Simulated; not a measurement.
Single-point calculation, with input and output: C2H5NOSi

- system: C2H5NOSi, SMILES NC1=C[SiH2]O1
- method: RKS HSE06 (plane-wave form)-D4/def2-TZVPP

The geometry comes from this level: PBE0-D4/def2-TZVP.

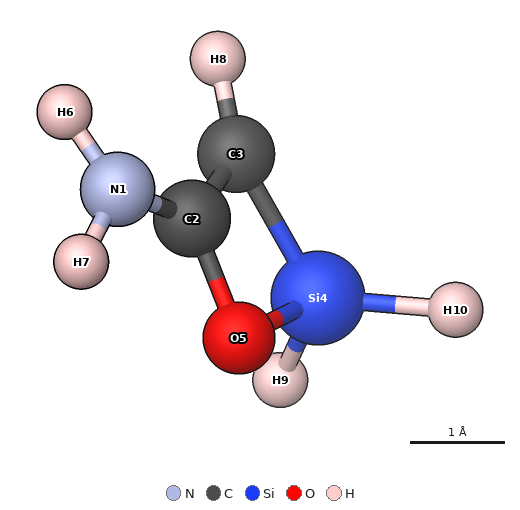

Figure 1. The structure (ball-and-stick view, seen at a tilt; atoms are numbered from 1 in the order of the input).

Key numbers:

| quantity | value |
| --- | --- |
| outcome | converged |
| total energy | −13562.5541 eV |
| mean-field energy | −13562.3914 eV |
| dispersion energy | −0.1628 eV |
| SCF solution under orbital rotations | stable |
| HOMO | −5.69 eV |
| LUMO | −0.32 eV |
| hardware | 4 threads of Oxide Virtual Turin-like, 27 GiB of memory available, shared host |
| wall time | 3.1 s (CPU time 9.9 s) |
| peak memory | 0.56 GiB |

Input:
```yaml
crystal:
  periodic: [false, false, false]
  atoms:
    - {symbol: N, position_ang: [-1.164864, 0.263556, -1.445453]}
    - {symbol: C, position_ang: [-0.326356, 0.053502, -0.405876]}
    - {symbol: C, position_ang: [-0.384573, -0.699420, 0.728865]}
    - {symbol: Si, position_ang: [1.291423, -0.082080, 0.995432]}
    - {symbol: O, position_ang: [0.885371, 0.689575, -0.495341]}
    - {symbol: H, position_ang: [-2.130177, 0.015092, -1.325210]}
    - {symbol: H, position_ang: [-0.972008, 1.065044, -2.021512]}
    - {symbol: H, position_ang: [-1.187428, -1.318295, 1.088214]}
    - {symbol: H, position_ang: [1.591641, 0.920084, 2.050390]}
    - {symbol: H, position_ang: [2.480071, -0.958257, 0.833490]}
basis:
  gaussian: {orbitals: def2-TZVPP}
hamiltonian: {xc: hse06, dispersion: d4}
output: {orbitals: {seedname: orbitals}}
```

Output:
```
Functional definition: HSE06
  name "HSE06"
  cite "Heyd, Scuseria & Ernzerhof, J. Chem. Phys. 118, 8207 (2003) doi:10.1063/1.1564060"
  cite "Krukau, Vydrov, Izmaylov & Scuseria, J. Chem. Phys. 125, 224106 (2006) doi:10.1063/1.2404663"
  cite "Heyd & Scuseria, J. Chem. Phys. 120, 7274 (2004) doi:10.1063/1.1668634"
  cite "Ernzerhof & Perdew, J. Chem. Phys. 109, 3313 (1998) doi:10.1063/1.476928"
  cite "Perdew, Burke & Ernzerhof, Phys. Rev. Lett. 77, 3865 (1996) doi:10.1103/PhysRevLett.77.3865"
  parent pbe
  parameter a = 0.25
  parameter omega = 0.11/bohr
  # The whole range is PBE's own exchange, as in plane waves. The composition of these papers is wPBEh.
  exchange = pbe_x - a*pbe_x_sr(omega) + a*exact_x_sr(omega)
  correlation = pbe_c
1252 factors; their error is unknown
111 factors; integrals over basis functions are off by at most 4.3e-7 eV
mean field evaluation 1: about -13552.6150 eV, gradient 7.0e1 eV
mean field evaluation 2: about -13543.4480 eV, gradient 9.1e1 eV
mean field evaluation 4: about -13562.2191 eV, gradient 8.3e0 eV
mean field evaluation 8: about -13562.3619 eV, gradient 1.3e-1 eV
mean field evaluation 16: about -13562.3913 eV, gradient 1.9e-4 eV
mean field -13562.39133528 eV, -498.4086886526 hartree, gradient 3.1e-5 eV, S^2 0.000000; 0 other end points of the search recorded, 0 dependent functions left out
reference -13562.39137516 eV, -498.4086901180 hartree; 23, 23 occupied and 213, 213 virtual orbitals, 1252 factors
Total energy: -13562.55414583 eV, -498.4146718299 hartree
```

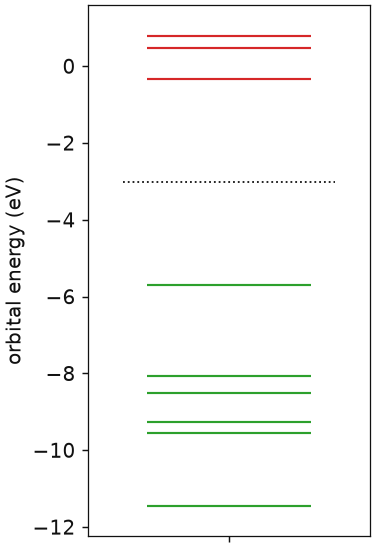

Figure 2. Orbital energies near the frontier; the dotted line parts filled from empty levels, and levels within 0.02 eV of each other stand side by side. Highest filled −5.69 eV, lowest empty −0.32 eV, 5.37 eV apart.
